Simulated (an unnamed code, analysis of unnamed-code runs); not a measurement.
## The vacancy V_B in MgB2C2 (Pnnm) at charge −1

How does the lattice of MgB2C2 (Pnnm) respond to V_B at charge −1, and which states lie at the filling edge? The model is a cell of 60 host atoms with 1 B taken out.

Main program and level: unnamed code; plane-wave PAW DFT, PBEsol; relaxation and single points of a defect supercell at fixed charge in a uniform background.

## Step 1: The structure

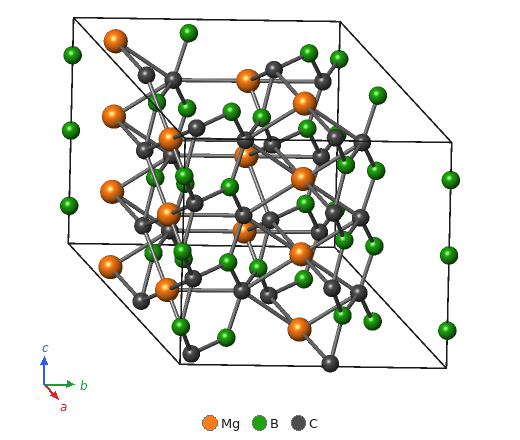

The starting structure, seen slightly off an axis (magnesium orange, boron green, carbon dark grey). Bonds to atoms that aren't drawn are left out. Some periodic images of atoms are drawn too.

The cell holds 59 atoms: 12 Mg, 23 B and 24 C. Its edges and angles: a = 8.528 Å, b = 8.528 Å, c = 8.298 Å, α = 90.0°, β = 90.0°, γ = 65.6°. It derives from MgB2C2 (space group Pnnm). Nearest the centre at fractional (0.307, 0.423, 0.500): C34 at 1.57 Å, C56 at 1.59 Å, C36 at 1.59 Å, Mg21 at 2.42 Å, Mg43 at 2.44 Å, Mg24 at 2.44 Å, B51 at 2.71 Å, B31 at 2.71 Å. The cell carries charge −1.

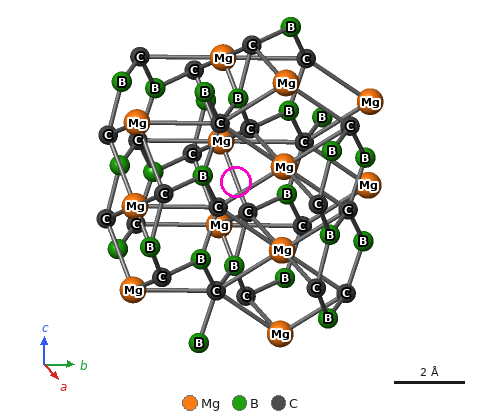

The atoms within 5 Å of the centre. A ring marks the centre wherever it is empty.

Known beforehand: the electronic dielectric constant, (10.49, 6.47, 9.36), and the static one, (15.97, 10.30, 13.23), from a response run on this crystal (DFPT, PBEsol) at that run's own cell.

The cell's shortest repeat is 8.3 Å.

## Step 2: Geometry, PBEsol

Random displacements of about 0.05 Å break the site symmetry at the start, so that the relaxation can reach a distorted minimum if there is one. Forces are taken at the zone centre alone. The cell holds 1 electron more than the neutral one, with a uniform background that keeps it neutral on the whole.

qm1.relax_smeared/input.yaml reads:

```yaml
crystal:
  lattice:
    - [4.61713647, 7.17054466, 0.0]
    - [-4.61713647, 7.17054466, 0.0]
    - [0.0, 0.0, 8.29776874]
  atoms:
    - { symbol: Mg, position: [0.0, 0.5, 0.16666667] }
    - { symbol: Mg, position: [0.5, 0.0, 0.16666667] }
    - { symbol: Mg, position: [0.0, 0.0, 0.0] }
    - { symbol: Mg, position: [0.5, 0.5, 0.0] }
    - { symbol: B, position: [0.30686821, 0.42273103, 0.16666667] }
    - { symbol: B, position: [0.80686821, 0.92273103, 0.16666667] }
    - { symbol: B, position: [0.19313179, 0.07726897, 0.16666667] }
    - { symbol: B, position: [0.69313179, 0.57726897, 0.16666667] }
    - { symbol: B, position: [0.42273103, 0.80686821, 0.0] }
    - { symbol: B, position: [0.92273103, 0.30686821, 0.0] }
    - { symbol: B, position: [0.07726897, 0.69313179, 0.0] }
    - { symbol: B, position: [0.57726897, 0.19313179, 0.0] }
    - { symbol: C, position: [0.002565, 0.21825059, 0.16666667] }
    - { symbol: C, position: [0.502565, 0.71825059, 0.16666667] }
    - { symbol: C, position: [0.497435, 0.28174941, 0.16666667] }
    - { symbol: C, position: [0.997435, 0.78174941, 0.16666667] }
    - { symbol: C, position: [0.21825059, 0.502565, 0.0] }
    - { symbol: C, position: [0.71825059, 0.002565, 0.0] }
    - { symbol: C, position: [0.28174941, 0.997435, 0.0] }
    - { symbol: C, position: [0.78174941, 0.497435, 0.0] }
    - { symbol: Mg, position: [0.0, 0.5, 0.5] }
    - { symbol: Mg, position: [0.5, 0.0, 0.5] }
    - { symbol: Mg, position: [0.0, 0.0, 0.33333333] }
    - { symbol: Mg, position: [0.5, 0.5, 0.33333333] }
    - { symbol: B, position: [0.80686821, 0.92273103, 0.5] }
    - { symbol: B, position: [0.19313179, 0.07726897, 0.5] }
    - { symbol: B, position: [0.69313179, 0.57726897, 0.5] }
    - { symbol: B, position: [0.42273103, 0.80686821, 0.33333333] }
    - { symbol: B, position: [0.92273103, 0.30686821, 0.33333333] }
    - { symbol: B, position: [0.07726897, 0.69313179, 0.33333333] }
    - { symbol: B, position: [0.57726897, 0.19313179, 0.33333333] }
    - { symbol: C, position: [0.002565, 0.21825059, 0.5] }
    - { symbol: C, position: [0.502565, 0.71825059, 0.5] }
    - { symbol: C, position: [0.497435, 0.28174941, 0.5] }
    - { symbol: C, position: [0.997435, 0.78174941, 0.5] }
    - { symbol: C, position: [0.21825059, 0.502565, 0.33333333] }
    - { symbol: C, position: [0.71825059, 0.002565, 0.33333333] }
    - { symbol: C, position: [0.28174941, 0.997435, 0.33333333] }
    - { symbol: C, position: [0.78174941, 0.497435, 0.33333333] }
    - { symbol: Mg, position: [0.0, 0.5, 0.83333333] }
    - { symbol: Mg, position: [0.5, 0.0, 0.83333333] }
    - { symbol: Mg, position: [0.0, 0.0, 0.66666667] }
    - { symbol: Mg, position: [0.5, 0.5, 0.66666667] }
    - { symbol: B, position: [0.30686821, 0.42273103, 0.83333333] }
    - { symbol: B, position: [0.80686821, 0.92273103, 0.83333333] }
    - { symbol: B, position: [0.19313179, 0.07726897, 0.83333333] }
    - { symbol: B, position: [0.69313179, 0.57726897, 0.83333333] }
    - { symbol: B, position: [0.42273103, 0.80686821, 0.66666667] }
    - { symbol: B, position: [0.92273103, 0.30686821, 0.66666667] }
    - { symbol: B, position: [0.07726897, 0.69313179, 0.66666667] }
    - { symbol: B, position: [0.57726897, 0.19313179, 0.66666667] }
    - { symbol: C, position: [0.002565, 0.21825059, 0.83333333] }
    - { symbol: C, position: [0.502565, 0.71825059, 0.83333333] }
    - { symbol: C, position: [0.497435, 0.28174941, 0.83333333] }
    - { symbol: C, position: [0.997435, 0.78174941, 0.83333333] }
    - { symbol: C, position: [0.21825059, 0.502565, 0.66666667] }
    - { symbol: C, position: [0.71825059, 0.002565, 0.66666667] }
    - { symbol: C, position: [0.28174941, 0.997435, 0.66666667] }
    - { symbol: C, position: [0.78174941, 0.497435, 0.66666667] }
  host:
    repeats: [1, 1, 3]
    atoms:
      - { symbol: Mg, position: [0.0, 0.5, 0.5] }
      - { symbol: Mg, position: [0.5, 0.0, 0.5] }
      # ... 18 more atoms of the perfect host
total_charge: -1
basis:
  ecutwfc: 420
  xc_grid: 2
hamiltonian:
  xc: pbesol
  pseudopotentials: { kind: paw, paw: { folder: soft_1 }, xc_functional: pbe }
kpoints:
  mp_grid: { grid: [1, 1, 1] }
scf:
  occupations: { method: fermi_dirac, width: 0.01 }
  max_iter: 100
output:
  forces: true
  charged_corrections:
    epsilon: [10.49, 6.47, 9.36]
    static_epsilon: [15.97, 10.3, 13.23]
    defect_position: [0.306868, 0.422731, 0.5]
relax:
  f_tol: 0.01
  max_steps: 80
  random_displacement: { amplitude: 0.05, seed: 4821 }
checkpoint:
  write: "../qm1.relax_smeared.run"
  compress: false
  write_wavefunctions: true
  write_every: 100000
```

Started as:

```sh
> dft run input.yaml --threads 4 --pin off --max-ram 7536MiB --backend cpu --events-out ev --progress --plain --runs-dir out
```

Numbers of over 12 decimals in the logs are rounded to 6 here.

Output:

```text
[... repeated set-up lines and file paths are left out, and long positions are rounded to six places ...]
Engine: dft, aarch64-unknown-linux-gnu
Pseudopotentials: kind: paw
Pseudopotential: Mg, paw, valence charge 10, recommended cutoff 420 eV (normal), soft_1/Mg.paw
Pseudopotential: B, paw, valence charge 3, recommended cutoff 420 eV (normal), soft_1/B.paw
Pseudopotential: C, paw, valence charge 4, recommended cutoff 420 eV (normal), soft_1/C.paw
Functional definition: PBEsol
  exchange = pbesol_x
  correlation = pbesol_c
Crystal: 59 atoms, lattice volume = 549.435 Å³
Basis set: ecut = 420 eV, 10723 PW (Γ), exchange–correlation on 120×120×120 points (8 copies of the dense FFT grid, shifted against one another)
Bands: 202, of which v1, the nominal top of the filled ones, is band 143 counted from 1 (142 counted from 0)
Symmetry: 1 space group operations
k-points: 1
Non-local potential: Mg, projectors of the file, l = 0: 3, l = 1: 2, l = 2: 1
Non-local potential: B, projectors of the file, l = 0: 2, l = 1: 2, l = 2: 1
Non-local potential: C, projectors of the file, l = 0: 2, l = 1: 2, l = 2: 1
PAW form: soft (Blöchl's): semilocal exchange-correlation on the pseudo side does not see the compensation charge
PAW frozen core: Mg, regenerated for the run's functional, and the local potential with it (the file was generated under x = pbe(κ = 0.804, μ = 0.219515), c = pbe(β = 0.066725))
PAW frozen core: B, regenerated for the run's functional, and the local potential with it (the file was generated under x = pbe(κ = 0.804, μ = 0.219515), c = pbe(β = 0.066725))
PAW frozen core: C, regenerated for the run's functional, and the local potential with it (the file was generated under x = pbe(κ = 0.804, μ = 0.219515), c = pbe(β = 0.066725))
PAW one-centre angular grid: Mg, 110 points (default); XC on 64 Gauss nodes
PAW one-centre angular grid: B, 110 points (default); XC on 64 Gauss nodes
PAW one-centre angular grid: C, 110 points (default); XC on 64 Gauss nodes
Initial density: superposition of atomic densities (chi_scale 0.1, normalization cell, long waves kept (reshape's long-wave potential 0.02 eV rms))
Initial wavefunctions: pseudopotential atomic-orbital guess
Functional: x = pbesol(κ = 0.804, μ = 0.123457), c = pbesol(β = 0.046)
SCF iter   1: F=—  HF=-32395.744481 eV  |F-HF|=—  |Δ(HF+E_count)|=         —  Δρ=1.04e-1  dr2=7.43e1  ethr=3.10e-3  ⟨swp⟩=6.0  Hψ=851  notcnv=0  defer=20
preconditioner: auto → Resta (q_TF=auto, 2.447 Å⁻¹)  ε∞=3.9  [insulator: Δε(μ)=0.512 eV  Ē_g=12.870 eV  σ=0.010 eV  W_gap=1.00  n_scr=148 (ndim 8)  ℏωp=21.8 eV  f_vac=0.000  D(μ)=0.00/eV (n_scr^D=0)  ε∞_Penn≈3.9]
SCF iter   2: F=—  HF=-32377.157439 eV  |F-HF|=—  |Δ(HF+E_count)|=    1.86e1  Δρ=5.17e-2  dr2=1.95e1  ethr=3.10e-3  ⟨swp⟩=2.0  Hψ=333  notcnv=0  defer=53
SCF iter   3: F=—  HF=-32370.248709 eV  |F-HF|=—  |Δ(HF+E_count)|=    6.91e0  Δρ=6.21e-3  dr2=3.20e-1  ethr=3.10e-3  ⟨swp⟩=5.0  Hψ=490  notcnv=0  defer=52
SCF iter   4: F=—  HF=-32370.200298 eV  |F-HF|=—  |Δ(HF+E_count)|=   4.84e-2  Δρ=1.72e-3  dr2=1.82e-2  ethr=1.12e-4  ⟨swp⟩=2.0  Hψ=250  notcnv=0  defer=52
SCF iter   5: F=—  HF=-32370.204208 eV  |F-HF|=—  |Δ(HF+E_count)|=   3.91e-3  Δρ=3.92e-4  dr2=1.33e-3  ethr=6.36e-6  ⟨swp⟩=2.0  Hψ=267  notcnv=0  defer=52
SCF iter   6: F=—  HF=-32370.204701 eV  |F-HF|=—  |Δ(HF+E_count)|=   4.94e-4  Δρ=1.12e-4  dr2=8.76e-5  ethr=4.66e-7  ⟨swp⟩=2.0  Hψ=338  notcnv=0  defer=52
SCF iter   7: F=—  HF=-32370.204739 eV  |F-HF|=—  |Δ(HF+E_count)|=   3.73e-5  Δρ=3.65e-5  dr2=9.12e-6  ethr=3.06e-8  ⟨swp⟩=2.0  Hψ=286  notcnv=0  defer=52
SCF iter   8: F=-32370.204738 eV  HF=-32370.204739 eV  |F-HF|=1.21e-6  |Δ(HF+E_count)|=   5.11e-7  Δρ=1.59e-5  dr2=1.75e-6  ethr=8.74e-10  ⟨swp⟩=4.0  Hψ=557  notcnv=0
SCF 1 converged in 8 iterations: F = -32370.204738 eV  dr2 = 1.75e-6
  greatest PAW one-centre occupation: 1.000 electrons in one spin orbital (limit 2), on the Mg atom at site 0 (counted from 0), in its partial waves of l = 0
relax step   1: F+E_penalty+E_count = -32370.20473808 eV  Δ(F+E_penalty+E_count) = +0.000e0 eV  max|allowed force component| = 3.432e0 eV/Å  Δτ_max = 0.0000 Å  (8 SCF iters, dr2 threshold 2.50e-6 eV, accepted)
[... the SCF cycles and remarks between the steps are left out from here to the last step ...]
relax step   2: F+E_penalty+E_count = -32372.04067150 eV  Δ(F+E_penalty+E_count) = -1.836e0 eV  max|allowed force component| = 1.834e0 eV/Å  Δτ_max = 0.1962 Å  (6 SCF iters, dr2 threshold 1.00e-4 eV, accepted)
relax step   3: F+E_penalty+E_count = -32372.68793386 eV  Δ(F+E_penalty+E_count) = -6.473e-1 eV  max|allowed force component| = 5.154e-1 eV/Å  Δτ_max = 0.2000 Å  (6 SCF iters, dr2 threshold 1.00e-4 eV, accepted)
relax step   4: F+E_penalty+E_count = -32372.70877226 eV  Δ(F+E_penalty+E_count) = -2.084e-2 eV  max|allowed force component| = 5.958e-1 eV/Å  Δτ_max = 0.0806 Å  (6 SCF iters, dr2 threshold 2.10e-5 eV, accepted)
relax step   5: F+E_penalty+E_count = -32372.68073583 eV  Δ(F+E_penalty+E_count) = +2.804e-2 eV  max|allowed force component| = 5.760e-1 eV/Å  Δτ_max = 0.2000 Å  (6 SCF iters, dr2 threshold 2.80e-5 eV, rejected (line search))
relax step   6: F+E_penalty+E_count = -32372.79573632 eV  Δ(F+E_penalty+E_count) = -8.696e-2 eV  max|allowed force component| = 8.744e-2 eV/Å  Δτ_max = 0.0587 Å  (6 SCF iters, accepted)
relax step   7: F+E_penalty+E_count = -32372.79751028 eV  Δ(F+E_penalty+E_count) = -1.774e-3 eV  max|allowed force component| = 3.725e-2 eV/Å  Δτ_max = 0.0104 Å  (6 SCF iters, dr2 threshold 4.78e-7 eV, accepted)
SCF iter   1: F=—  HF=-32372.797923 eV  |F-HF|=—  |Δ(HF+E_count)|=         —  Δρ=3.61e-4  dr2=5.23e-4  ethr=3.24e-6  ⟨swp⟩=5.0  Hψ=437  notcnv=0  defer=55
SCF iter   2: F=—  HF=-32372.797860 eV  |F-HF|=—  |Δ(HF+E_count)|=   6.37e-5  Δρ=1.89e-4  dr2=1.34e-4  ethr=1.83e-7  ⟨swp⟩=2.0  Hψ=242  notcnv=0  defer=55
SCF iter   3: F=—  HF=-32372.797860 eV  |F-HF|=—  |Δ(HF+E_count)|=   3.81e-7  Δρ=1.51e-5  dr2=9.89e-7  ethr=4.68e-8  ⟨swp⟩=2.0  Hψ=260  notcnv=0  defer=55
SCF iter   4: F=—  HF=-32372.797933 eV  |F-HF|=—  |Δ(HF+E_count)|=   7.27e-5  Δρ=2.92e-6  dr2=5.87e-8  ethr=3.46e-10  ⟨swp⟩=2.0  Hψ=271  notcnv=0  defer=55
iter 5 did not close the SCF: its close was put off for the readings that it lacked (scf_convergence_deferred on its scf_iter line)
SCF iter   5: F=-32372.797933 eV  HF=-32372.797933 eV  |F-HF|=2.76e-10  |Δ(HF+E_count)|=   1.65e-8  Δρ=7.12e-7  dr2=4.32e-9  ethr=2.05e-11  ⟨swp⟩=2.0  Hψ=281  notcnv=0  defer=55
SCF iter   6: F=-32372.797933 eV  HF=-32372.797933 eV  |F-HF|=1.82e-11  |Δ(HF+E_count)|=   1.24e-9  Δρ=1.54e-7  dr2=1.92e-10  ethr=1.51e-12  ⟨swp⟩=2.0  Hψ=479  notcnv=0
SCF 8 converged in 6 iterations: F = -32372.797933 eV  dr2 = 1.92e-10
relax step   8: F+E_penalty+E_count = -32372.79793283 eV  Δ(F+E_penalty+E_count) = -4.225e-4 eV  max|allowed force component| = 9.615e-3 eV/Å  Δτ_max = 0.0119 Å  (6 SCF iters, accepted)
NSCF: frozen V_eff on 1 k-points
the band table was solved once a step of the walk had ended and its energy, with any forces and stress, was formed, with the checks that follow a solve (927 applications of the Hamiltonian). They found nothing against the state; [...]
SCF converged after 6 iterations
Free energy (F): -32372.797933 eV
Harris-Foulkes:  -32372.797933 eV  (|F-HF|=1.82e-11)
Internal energy: -32372.797933 eV  (E = F + TS)
E sigma→0 (E₀):  -32372.797933 eV
Fermi energy:    8.658915 eV
--- Per-component energies (eV) ---
  E_band       = -3703.980740
  E_kinetic    = 4119.162865
  E_local      = -23628.533612  (includes V_loc(G=0)·N_el)
  E_nonlocal   = 3092.770343
  E_hartree    = 8082.163065
  E_xc         = -2212.515225
  E_vxc        = -2715.719568  (∫ρ·V_xc dr)
  E_paw        = -7500.602951  (= ΣΔE_a)
  E_vpaw       = -735.985599  (= ΣTr[D̂ρ^β])
  E_aug_tail   = -0.001071  (compensation charges beyond the density's cutoff)
  E_ewald      = -14326.792457
  E_core_change = 1.551110  (= ΣΔE_core)
  E_smearing   = -0.000000  (= −TS)
  E_closure    = 0.000000  (closes the sum)
  E_deformation_potential = -16.334658  (in the stress; not in F)
  Σ components = -32372.797933   (vs F -32372.797933, Δ=0.00e0)
--- Forces (eV/Å), atoms counted from 1 ---
  atom   1  Mg     0.00168224     0.00120885     0.00289733
  atom   2  Mg    -0.00019394    -0.00290351    -0.00062639
  [... 18 atoms left out ...]
  atom  21  Mg    -0.00627703    -0.00094823    -0.00112911
  [... 2 atoms left out ...]
  atom  24  Mg    -0.00027121    -0.00232565     0.00734366
  [... 5 atoms left out ...]
  atom  30  B     -0.00001899    -0.00325327     0.00552111
  atom  31  B      0.00034956     0.00539071     0.00034402
  [... 2 atoms left out ...]
  atom  34  C     -0.00614658     0.00208061    -0.00115537
  [... 1 atom left out ...]
  atom  36  C     -0.00218404    -0.00032584    -0.00660930
  [... 6 atoms left out ...]
  atom  43  Mg    -0.00120666    -0.00304018    -0.00961503
  [... 6 atoms left out ...]
  atom  50  B      0.00374744    -0.00410682    -0.00330351
  atom  51  B     -0.00175244     0.00497846    -0.00079834
  [... 4 atoms left out ...]
  atom  56  C     -0.00209172    -0.00201459     0.00544005
  [... 3 atoms left out ...]
  max |Σ_I F_I| component: 7.17e-6 eV/Å
--- Charged-cell corrections in eV (Makov–Payne, q = -1.000 e, ε = [15.970, 10.300, 13.230]) ---
  F (periodic)     = -32372.797933  (uncorrected; the corrections below are reported, never added to it)
  E_corr1          = +0.193788  (monopole, q²α_M/2ε̄L, of the cell on which ε is isotropic)
  F Makov-Payne    = -32372.604145  (F + E_corr1; no measured alignment; for a localised charge, not one spread in a band: unchecked)
  no potential alignment in this run, which stands beside a crystal: run the host's input off dft write-host-input, and read the two finished runs by dft place-levels (neither reads a slab, a wire or a sheet, whose cell leaves a vacuum)
--- Band table (eV) ---
  k-point 0: bands = ["-67.0925", "-67.0885", "-67.0418", "-67.0369", [... 194 left out ...] "16.7050", "16.7349", "16.8391", "16.8694"]
--- Relaxed structure (8 steps of the walk, 7 accepted, 0 SCFs on fresh bases) ---
  F+E_penalty+E_count = -32372.79793283 eV   max|allowed force component| = 9.615e-3 eV/Å
  atoms:
    - { symbol: Mg, position: [-0.011927, 0.506482, 0.166109] }
    - { symbol: Mg, position: [0.497997, 0.002689, 0.168111] }
    [... 18 atoms left out ...]
    - { symbol: Mg, position: [0.032515, 0.475161, 0.500191] }
    [... 2 atoms left out ...]
    - { symbol: Mg, position: [0.479397, 0.505141, 0.341965] }
    [... 5 atoms left out ...]
    - { symbol: B, position: [0.076083, 0.694021, 0.333893] }
    - { symbol: B, position: [0.586012, 0.196405, 0.336429] }
    [... 2 atoms left out ...]
    - { symbol: C, position: [0.541025, 0.286317, 0.500174] }
    [... 1 atom left out ...]
    - { symbol: C, position: [0.205511, 0.511162, 0.315093] }
    [... 6 atoms left out ...]
    - { symbol: Mg, position: [0.479590, 0.505061, 0.658462] }
    [... 6 atoms left out ...]
    - { symbol: B, position: [0.076067, 0.694041, 0.666402] }
    - { symbol: B, position: [0.586037, 0.196363, 0.663890] }
    [... 4 atoms left out ...]
    - { symbol: C, position: [0.205549, 0.511206, 0.685244] }
    [... 3 atoms left out ...]
```

Wall time 28 s (4 threads of Arm Neoverse V1, shared host); peak memory 0.69 GiB; 82 s of CPU time.

Step by step:

```
step  energy less that of the first step (eV)  largest force component (eV/Å)
   1                                   0.0000                          3.4318
   2                                  -1.8359                          1.8339
   3                                  -2.4832                          0.5154
   4                                  -2.5040                          0.5958
   5                                  -2.4760                          0.5760
   6                                  -2.5910                          0.0874
   7                                  -2.5928                          0.0372
   8                                  -2.5932                          0.0096
```

Relaxation step 5 was tried and not accepted.

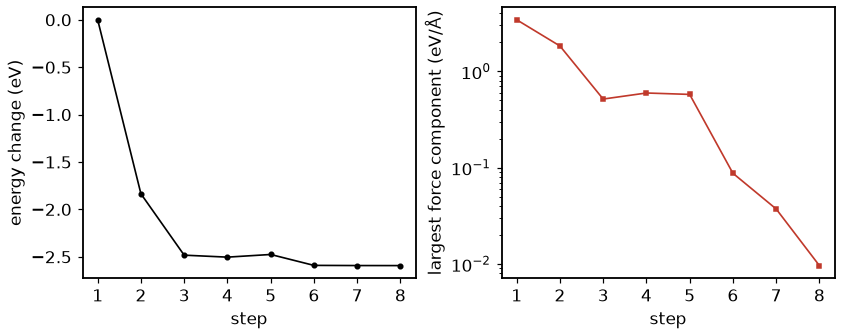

Energy and largest force along the relaxation.

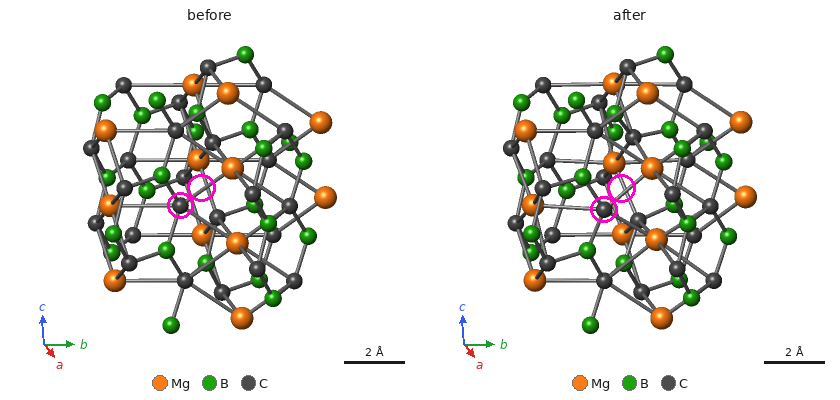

Before and after: the atoms that start within 5 Å of the centre. C34, which moves most, is ringed if it is among them. A ring with no atom in it marks the empty centre.

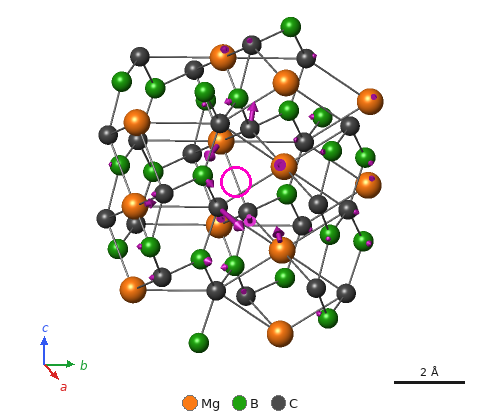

Displacements in the relaxation from the typed sites near the centre, exaggerated, the mean shift taken out; the longest in the cell stands for 0.40 Å. A ring marks the centre wherever it is empty.

The atoms that moved most (Å, from the sites as typed, ahead of the random displacement, the mean shift of all atoms taken out):

```
atom      dx      dy      dz  length
 C34   0.189   0.347   0.000   0.395
Mg21   0.274   0.057   0.000   0.279
 C36  -0.090  -0.028  -0.153   0.179
 C56  -0.090  -0.027   0.153   0.179
Mg24  -0.110  -0.109   0.070   0.170
Mg43  -0.109  -0.108  -0.069   0.169
Mg22  -0.091   0.063   0.000   0.111
 B51   0.034   0.088  -0.024   0.097
```

The largest force component ends at 0.0096 eV/Å, within the tolerance of 0.01 eV/Å. The energy fell by 2.59 eV, counted from the randomly displaced start.

The atoms nearest to the centre after the run:

```
atom  distance (Å)
 C36         1.769
 C56         1.772
 C34         1.849
Mg21         2.193
Mg24         2.288
Mg43         2.291
 B30         2.713
 B50         2.714
 B31         2.726
 B51         2.728
  B5         2.759
 B44         2.762
```

(Part 1 of 2 ends here.)

[Logs are printed without paths, hosts, clocks, repeated set-up lines and the standing remarks that a program may print on its own settings, such as how far it seeks lower states.]

[Hosts, paths, dates, database ids (printed as entryN), source tags and the programs' standing remarks are cut or masked in the printed files.]

[A defect's name tells the site on which it was built; relaxed atoms can leave that site.]

[For some hosts the program warned that the k-mesh of the response run may be too coarse for force constants and the static dielectric constant; such warnings are not shown here.]
